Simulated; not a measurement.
# Structure of SrNbO₃

SrNbO₃ in the trigonal space group R3̄c, a = 5.683 Å and c = 13.839 Å. Cell and atoms were relaxed with PBEsol.

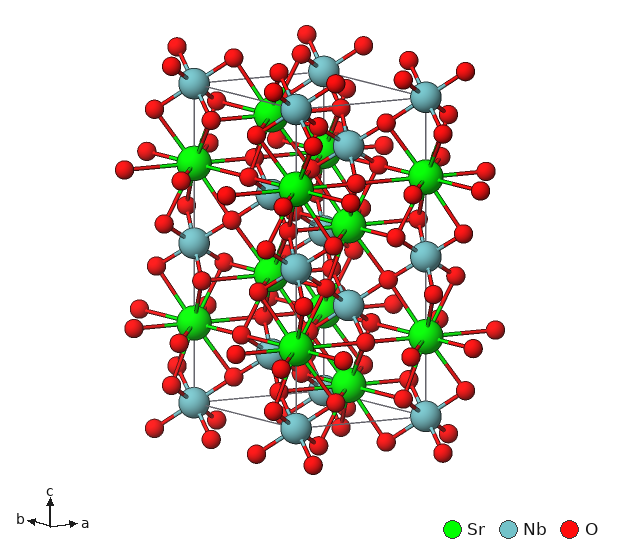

The frame is the conventional cell. Atoms beyond the cell are drawn where they complete the neighbours of those inside.

## Read from the plot

1. How many O atoms surround each Sr, and how are they arranged?
2. By how many O atoms is Nb surrounded, and in which shape?
3. And seen from O: to which atoms is it bound?

## Answers

1. Twelve O, at the corners of a distorted cuboctahedron, nine at 2.64–2.84 Å and three at 3.05 Å.
2. Six O, at the corners of a regular octahedron, 2.02 Å away.
3. To two Nb and four Sr.

The run says nothing on whether this crystal structure is the stable one.

The run (cell relaxation, PBEsol, SrNbO3, 10 atoms, k-mesh 9×9×9, cutoff 420 eV) took 13 s on 4 threads of Intel Xeon 6975P-C (Granite Rapids), shared host.
